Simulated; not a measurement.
# The crystal structure of SiO₂

SiO₂ in the orthorhombic space group Imma; a = 5.266 Å, b = 9.592 Å and c = 8.914 Å. Cell and atoms were relaxed with PBEsol.

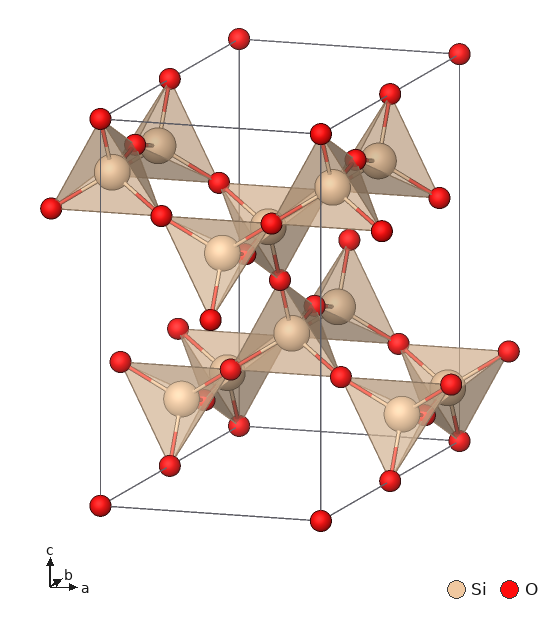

The Si atoms sit inside the shaded polyhedra. The frame is the conventional cell. Atoms beyond the cell are drawn where they complete the neighbours of those inside.

Around each Si lie four O, at the corners of a tetrahedron, 1.60–1.62 Å away. The SiO₄ tetrahedra share corners with one another. Each O is bound to two Si. The bonds link all atoms into one three-dimensional net.

With 8 formula units in a cell of 450.2 Å³ the density is 1.77 g/cm³. This is not the usual form of SiO₂, which has the space group P3₁21.

The run (cell relaxation, PBEsol, SiO2, 12 atoms, k-mesh 4×4×4, cutoff 600 eV) took 38 s on 4 threads of Arm Neoverse V1, shared host.
